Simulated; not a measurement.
## Molecular dynamics, with input and output: C3H5Al (part 1 of 2)

- system: C3H5Al
- method: RKS PBE-d3bj/6-31G*

The geometry comes from this level: PBE0-D4/def2-TZVP.

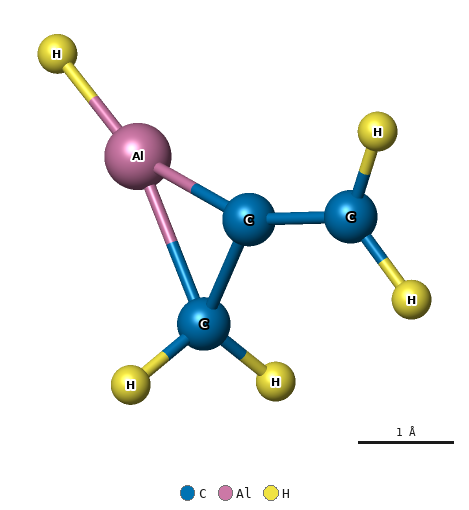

*The input geometry (ball-and-stick view, seen at a tilt). Sticks mark near contacts.*

Bond lengths as drawn: Al–C 1.88 to 1.92 Å, Al–H 1.58 Å, C–C 1.33 to 1.54 Å and C–H 1.09 to 1.10 Å.

## Key numbers

```csv
quantity,value
outcome,finished
mean temperature over the second half,583 K
trajectory,"50 steps, 25 fs"
ensemble,nve
temperature in the input,1000 K
time step,0.5 fs
potential energy (last step),−9777.5112 eV
mean-field energy (last step),−9777.3481 eV
dispersion energy (last step),−0.1631 eV
SCF solution under orbital rotations (last step),stable
largest force (length of the vector) (last step),2.284 eV/Å
dipole moment (last step),0.97 D
hardware,"2 threads of Arm Neoverse V1, 23 GiB of memory available, shared host"
wall time,65 s (CPU time 2.1 min)
peak memory,0.38 GiB
```

So short a trajectory is not equilibrated.

## Input
```yaml
crystal:
  periodic: [false, false, false]
  atoms:
    - {symbol: C, position_ang: [-0.145084, 1.153054, -1.138588]}
    - {symbol: C, position_ang: [0.037587, 0.427929, -0.043428]}
    - {symbol: C, position_ang: [0.471013, -1.043225, 0.097320]}
    - {symbol: Al, position_ang: [-0.452165, -0.302833, 1.615257]}
    - {symbol: H, position_ang: [0.131195, 0.785001, -2.127691]}
    - {symbol: H, position_ang: [-0.574596, 2.149669, -1.096117]}
    - {symbol: H, position_ang: [1.543011, -1.143336, 0.304450]}
    - {symbol: H, position_ang: [0.169531, -1.742900, -0.682848]}
    - {symbol: H, position_ang: [-1.092093, -0.329759, 3.054644]}
basis:
  gaussian: {orbitals: "6-31G*"}
hamiltonian: {xc: {name: PBE}, dispersion: d3bj}
md: {timestep: 0.5 fs, n_steps: 50, ensemble: nve, temperature: 1000, initial_velocities: maxwell_boltzmann, seed: 108}
```

Launched with:
```bash
dft run in.yaml --threads 2 --pin off --events-out ev --progress --plain --max-ram 4352MiB
```

## The program's output
```
Functional definition: PBE
  name "PBE"
  cite "Perdew, Burke & Ernzerhof, Phys. Rev. Lett. 77, 3865 (1996) doi:10.1103/PhysRevLett.77.3865"
  parent pbe
  parameter kappa = 0.804
  parameter beta = 0.06672455060314922
  exchange = pbe_x(kappa = kappa, mu = beta*pi^2/3)
  correlation = pbe_c(beta = beta)
917 factors; their error is unknown
mean field evaluation 1: about -9765.7607 eV, gradient 6.6e1 eV
mean field evaluation 2: about -9671.6822 eV, gradient 1.6e2 eV
mean field evaluation 4: about -9776.4106 eV, gradient 2.4e1 eV
mean field evaluation 8: about -9777.9937 eV, gradient 1.8e-1 eV
mean field evaluation 16: about -9777.9355 eV, gradient 4.2e-4 eV
mean field -9777.93551017 eV, -359.3325022761 hartree, gradient 3.3e-5 eV, S^2 0.000000; 0 other end points of the search recorded, 0 dependent functions left out
the calculation of the forces begins
reference -9777.93554997 eV, -359.3325037388 hartree; 18, 18 occupied and 56, 56 virtual orbitals, 917 factors
md step     0: t =     0.00 fs  T =  1000.0 K  F+E_penalty+E_count = -9778.10028584 eV  E_kin = 0.904820 eV  conserved = -9777.19546585 eV  (28 SCF iters)
these checks for a lower state are left out or cut short: starts, cluster_reference, orbital_swaps, neighbouring_geometries, increment
917 factors; their error is unknown
mean field -9777.92042312 eV, -359.3319478371 hartree, gradient 1.3e-5 eV, S^2 0.000000; 0 other end points of the search recorded, 0 dependent functions left out
the calculation of the forces begins
reference -9777.92046286 eV, -359.3319492976 hartree; 18, 18 occupied and 56, 56 virtual orbitals, 917 factors
md step     1: t =     0.50 fs  T =   983.7 K  F+E_penalty+E_count = -9778.08546727 eV  E_kin = 0.890087 eV  conserved = -9777.19537992 eV  (31 SCF iters)
[... from here on the SCF iterations and repeated set-up lines of each step are left out, up to the last step ...]
md step     2: t =     1.00 fs  T =   943.4 K  F+E_penalty+E_count = -9778.04867645 eV  E_kin = 0.853608 eV  conserved = -9777.19506858 eV  (32 SCF iters)
md step     3: t =     1.50 fs  T =   884.3 K  F+E_penalty+E_count = -9777.99480991 eV  E_kin = 0.800149 eV  conserved = -9777.19466059 eV  (30 SCF iters)
md step     4: t =     2.00 fs  T =   813.5 K  F+E_penalty+E_count = -9777.93031520 eV  E_kin = 0.736031 eV  conserved = -9777.19428371 eV  (31 SCF iters)
md step     5: t =     2.50 fs  T =   737.4 K  F+E_penalty+E_count = -9777.86125845 eV  E_kin = 0.667252 eV  conserved = -9777.19400636 eV  (32 SCF iters)
md step     6: t =     3.00 fs  T =   661.4 K  F+E_penalty+E_count = -9777.79223430 eV  E_kin = 0.598404 eV  conserved = -9777.19382992 eV  (31 SCF iters)
md step     7: t =     3.50 fs  T =   588.6 K  F+E_penalty+E_count = -9777.72626586 eV  E_kin = 0.532546 eV  conserved = -9777.19371975 eV  (32 SCF iters)
md step     8: t =     4.00 fs  T =   521.2 K  F+E_penalty+E_count = -9777.66526493 eV  E_kin = 0.471620 eV  conserved = -9777.19364460 eV  (31 SCF iters)
md step     9: t =     4.50 fs  T =   460.7 K  F+E_penalty+E_count = -9777.61048107 eV  E_kin = 0.416882 eV  conserved = -9777.19359886 eV  (32 SCF iters)
md step    10: t =     5.00 fs  T =   407.8 K  F+E_penalty+E_count = -9777.56261439 eV  E_kin = 0.369017 eV  conserved = -9777.19359769 eV  (33 SCF iters)
md step    11: t =     5.50 fs  T =   362.5 K  F+E_penalty+E_count = -9777.52164392 eV  E_kin = 0.327988 eV  conserved = -9777.19365607 eV  (33 SCF iters)
md step    12: t =     6.00 fs  T =   323.7 K  F+E_penalty+E_count = -9777.48667735 eV  E_kin = 0.292914 eV  conserved = -9777.19376312 eV  (33 SCF iters)
md step    13: t =     6.50 fs  T =   289.9 K  F+E_penalty+E_count = -9777.45618869 eV  E_kin = 0.262322 eV  conserved = -9777.19386664 eV  (33 SCF iters)
md step    14: t =     7.00 fs  T =   259.7 K  F+E_penalty+E_count = -9777.42885818 eV  E_kin = 0.234978 eV  conserved = -9777.19388007 eV  (33 SCF iters)
md step    15: t =     7.50 fs  T =   233.3 K  F+E_penalty+E_count = -9777.40486346 eV  E_kin = 0.211137 eV  conserved = -9777.19372668 eV  (32 SCF iters)
md step    16: t =     8.00 fs  T =   213.9 K  F+E_penalty+E_count = -9777.38693243 eV  E_kin = 0.193520 eV  conserved = -9777.19341263 eV  (33 SCF iters)
md step    17: t =     8.50 fs  T =   206.7 K  F+E_penalty+E_count = -9777.38009515 eV  E_kin = 0.187017 eV  conserved = -9777.19307837 eV  (52 SCF iters)
md step    18: t =     9.00 fs  T =   217.2 K  F+E_penalty+E_count = -9777.38947662 eV  E_kin = 0.196526 eV  conserved = -9777.19295101 eV  (33 SCF iters)
md step    19: t =     9.50 fs  T =   247.3 K  F+E_penalty+E_count = -9777.41693197 eV  E_kin = 0.223745 eV  conserved = -9777.19318709 eV  (33 SCF iters)
md step    20: t =    10.00 fs  T =   293.0 K  F+E_penalty+E_count = -9777.45881531 eV  E_kin = 0.265085 eV  conserved = -9777.19373069 eV  (32 SCF iters)
md step    21: t =    10.50 fs  T =   345.4 K  F+E_penalty+E_count = -9777.50685297 eV  E_kin = 0.312513 eV  conserved = -9777.19433975 eV  (33 SCF iters)
md step    22: t =    11.00 fs  T =   394.5 K  F+E_penalty+E_count = -9777.55172706 eV  E_kin = 0.356970 eV  conserved = -9777.19475717 eV  (32 SCF iters)
md step    23: t =    11.50 fs  T =   433.3 K  F+E_penalty+E_count = -9777.58691335 eV  E_kin = 0.392047 eV  conserved = -9777.19486614 eV  (33 SCF iters)
md step    24: t =    12.00 fs  T =   459.5 K  F+E_penalty+E_count = -9777.61051297 eV  E_kin = 0.415797 eV  conserved = -9777.19471576 eV  (33 SCF iters)
md step    25: t =    12.50 fs  T =   475.4 K  F+E_penalty+E_count = -9777.62462313 eV  E_kin = 0.430178 eV  conserved = -9777.19444527 eV  (33 SCF iters)
md step    26: t =    13.00 fs  T =   485.3 K  F+E_penalty+E_count = -9777.63330477 eV  E_kin = 0.439116 eV  conserved = -9777.19418838 eV  (33 SCF iters)
md step    27: t =    13.50 fs  T =   493.5 K  F+E_penalty+E_count = -9777.64056278 eV  E_kin = 0.446549 eV  conserved = -9777.19401399 eV  (32 SCF iters)
md step    28: t =    14.00 fs  T =   503.2 K  F+E_penalty+E_count = -9777.64924626 eV  E_kin = 0.455325 eV  conserved = -9777.19392126 eV  (32 SCF iters)
md step    29: t =    14.50 fs  T =   516.2 K  F+E_penalty+E_count = -9777.66097649 eV  E_kin = 0.467101 eV  conserved = -9777.19387509 eV  (33 SCF iters)
md step    30: t =    15.00 fs  T =   533.5 K  F+E_penalty+E_count = -9777.67660897 eV  E_kin = 0.482761 eV  conserved = -9777.19384846 eV  (32 SCF iters)
md step    31: t =    15.50 fs  T =   555.6 K  F+E_penalty+E_count = -9777.69660717 eV  E_kin = 0.502762 eV  conserved = -9777.19384514 eV  (32 SCF iters)
md step    32: t =    16.00 fs  T =   582.5 K  F+E_penalty+E_count = -9777.72098250 eV  E_kin = 0.527087 eV  conserved = -9777.19389526 eV  (32 SCF iters)
md step    33: t =    16.50 fs  T =   613.2 K  F+E_penalty+E_count = -9777.74885799 eV  E_kin = 0.554826 eV  conserved = -9777.19403214 eV  (32 SCF iters)
md step    34: t =    17.00 fs  T =   645.1 K  F+E_penalty+E_count = -9777.77799968 eV  E_kin = 0.583736 eV  conserved = -9777.19426332 eV  (31 SCF iters)
md step    35: t =    17.50 fs  T =   674.4 K  F+E_penalty+E_count = -9777.80475149 eV  E_kin = 0.610205 eV  conserved = -9777.19454628 eV  (32 SCF iters)
md step    36: t =    18.00 fs  T =   696.2 K  F+E_penalty+E_count = -9777.82472957 eV  E_kin = 0.629948 eV  conserved = -9777.19478111 eV  (32 SCF iters)
md step    37: t =    18.50 fs  T =   706.8 K  F+E_penalty+E_count = -9777.83435310 eV  E_kin = 0.639515 eV  conserved = -9777.19483800 eV  (33 SCF iters)
md step    38: t =    19.00 fs  T =   705.2 K  F+E_penalty+E_count = -9777.83275333 eV  E_kin = 0.638121 eV  conserved = -9777.19463281 eV  (32 SCF iters)
md step    39: t =    19.50 fs  T =   694.8 K  F+E_penalty+E_count = -9777.82293230 eV  E_kin = 0.628711 eV  conserved = -9777.19422096 eV  (32 SCF iters)
md step    40: t =    20.00 fs  T =   681.9 K  F+E_penalty+E_count = -9777.81083497 eV  E_kin = 0.617008 eV  conserved = -9777.19382669 eV  (32 SCF iters)
md step    41: t =    20.50 fs  T =   672.3 K  F+E_penalty+E_count = -9777.80202877 eV  E_kin = 0.608309 eV  conserved = -9777.19371989 eV  (32 SCF iters)
md step    42: t =    21.00 fs  T =   667.3 K  F+E_penalty+E_count = -9777.79782852 eV  E_kin = 0.603830 eV  conserved = -9777.19399901 eV  (32 SCF iters)
md step    43: t =    21.50 fs  T =   662.5 K  F+E_penalty+E_count = -9777.79391866 eV  E_kin = 0.599426 eV  conserved = -9777.19449257 eV  (33 SCF iters)
md step    44: t =    22.00 fs  T =   649.8 K  F+E_penalty+E_count = -9777.78284075 eV  E_kin = 0.587949 eV  conserved = -9777.19489189 eV  (33 SCF iters)
md step    45: t =    22.50 fs  T =   622.8 K  F+E_penalty+E_count = -9777.75848259 eV  E_kin = 0.563502 eV  conserved = -9777.19498089 eV  (32 SCF iters)
md step    46: t =    23.00 fs  T =   579.8 K  F+E_penalty+E_count = -9777.71932401 eV  E_kin = 0.524577 eV  conserved = -9777.19474708 eV  (33 SCF iters)
md step    47: t =    23.50 fs  T =   524.3 K  F+E_penalty+E_count = -9777.66874431 eV  E_kin = 0.474413 eV  conserved = -9777.19433097 eV  (32 SCF iters)
md step    48: t =    24.00 fs  T =   463.2 K  F+E_penalty+E_count = -9777.61302323 eV  E_kin = 0.419119 eV  conserved = -9777.19390449 eV  (33 SCF iters)
md step    49: t =    24.50 fs  T =   403.6 K  F+E_penalty+E_count = -9777.55877217 eV  E_kin = 0.365193 eV  conserved = -9777.19357873 eV  (32 SCF iters)
these checks for a lower state are left out or cut short: starts, cluster_reference, orbital_swaps, neighbouring_geometries, increment
917 factors; their error is unknown
mean field -9777.34805598 eV, -359.3109137328 hartree, gradient 1.7e-5 eV, S^2 0.000000; 0 other end points of the search recorded, 0 dependent functions left out
the calculation of the forces begins
reference -9777.34809565 eV, -359.3109151907 hartree; 18, 18 occupied and 56, 56 virtual orbitals, 917 factors
917 factors; their error is unknown
mean field evaluation 416: about -9777.3480 eV, gradient 5.0e-2 eV
mean field -9777.34805598 eV, -359.3109137328 hartree, gradient 1.7e-5 eV, S^2 0.000000; 1 other end points of the search recorded, 0 dependent functions left out
the calculation of the forces begins
reference -9777.34809565 eV, -359.3109151907 hartree; 18, 18 occupied and 56, 56 virtual orbitals, 917 factors
md step    50: t =    25.00 fs  T =   351.2 K  F+E_penalty+E_count = -9777.51118062 eV  E_kin = 0.317799 eV  conserved = -9777.19338185 eV  (52 SCF iters)
```

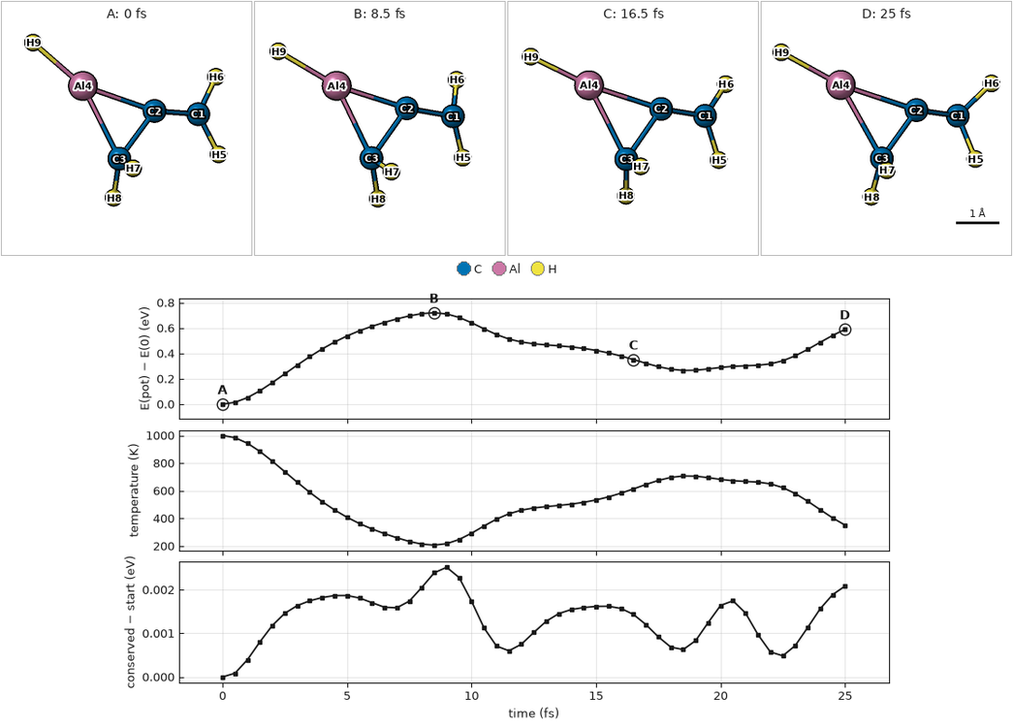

*Frames of the molecular dynamics (ball-and-stick, seen at a tilt) above the curves, on which the letters mark them.*

The trajectory kept here has 51 frames over 25 fs. The temperature starts at 1000 K, ranges from 207 to 1000 K and averages 583 K over the second half. The potential energy ends 0.589 eV above its first value. The conserved quantity stays within 0.0025 eV. After an unweighted best fit of the last frame on the first, the root-mean-square displacement is 0.20 Å, and H6 has moved furthest (0.35 Å).

```
Total energy: -9777.51122029 eV, -359.3169099107 hartree
Atom 0 at    -0.200607     1.129110    -1.196305 Å, force     2.015440     1.075015     0.020396 eV/Å
Atom 1 at     0.100121     0.470427    -0.037912 Å, force    -0.960883     0.785171    -0.138621 eV/Å
Atom 2 at     0.459642    -0.992989     0.038783 Å, force    -0.278399    -0.484364     1.321495 eV/Å
Atom 3 at    -0.464584    -0.312895     1.664841 Å, force     0.113621    -0.109049    -0.256202 eV/Å
Atom 4 at     0.370052     0.613677    -1.996629 Å, force    -0.768365     0.216570    -0.590488 eV/Å
Atom 5 at    -0.331937     2.268874    -1.400889 Å, force    -0.405030    -1.924142     0.789934 eV/Å
Atom 6 at     1.469800    -1.272192     0.349280 Å, force     0.571190     0.333721     0.156194 eV/Å
Atom 7 at     0.122321    -1.758071    -0.642068 Å, force    -0.407152    -0.171675    -0.930729 eV/Å
Atom 8 at    -1.068826    -0.683952     3.135039 Å, force     0.119578     0.278752    -0.371980 eV/Å
Dipole moment:     0.002503    -0.094395     0.178519 e Å
```

## Trajectory as extended XYZ (Å, eV, eV/Å), 22 of the 51 frames kept, from step=0 to step=50
```
9
Properties=species:S:1:pos:R:3:forces:R:3 step=0 time_fs=0.0 energy=-9778.10029 temperature=1000.0
C    -0.1451    1.1531   -1.1386   -0.1048   0.3476  -0.4642
C     0.0376    0.4279   -0.0434    0.1960  -0.2426   0.4795
C     0.4710   -1.0432    0.0973    0.0428  -0.0279  -0.0797
Al   -0.4522   -0.3028    1.6153   -0.1980   0.0192   0.4333
H     0.1312    0.7850   -2.1277    0.0788  -0.1028  -0.3641
H    -0.5746    2.1497   -1.0961   -0.1422   0.3560  -0.0327
H     1.5430   -1.1433    0.3044    0.3464  -0.0750   0.0548
H     0.1695   -1.7429   -0.6828   -0.0976  -0.2664  -0.2788
H    -1.0921   -0.3298    3.0546   -0.1213  -0.0081   0.2519
9
Properties=species:S:1:pos:R:3:forces:R:3 step=2 time_fs=1.0 energy=-9778.04868 temperature=943.4
C    -0.1318    1.1476   -1.1429   -0.8543   1.1092  -0.1294
C     0.0311    0.4337   -0.0368    0.4167  -0.4199   0.2903
C     0.4657   -1.0442    0.1012    0.1866   0.3197   0.0857
Al   -0.4509   -0.3008    1.6128   -0.2796  -0.0882   0.6451
H     0.1018    0.7467   -2.1348    0.0851   0.1389  -0.2260
H    -0.6259    2.1454   -1.0485    0.4115  -0.4522  -0.4496
H     1.5397   -1.1441    0.2699    0.5256  -0.0143   0.2367
H     0.1995   -1.7110   -0.7002   -0.4062  -0.6129  -0.6285
H    -1.0906   -0.3663    3.0583   -0.0854   0.0197   0.1758
```
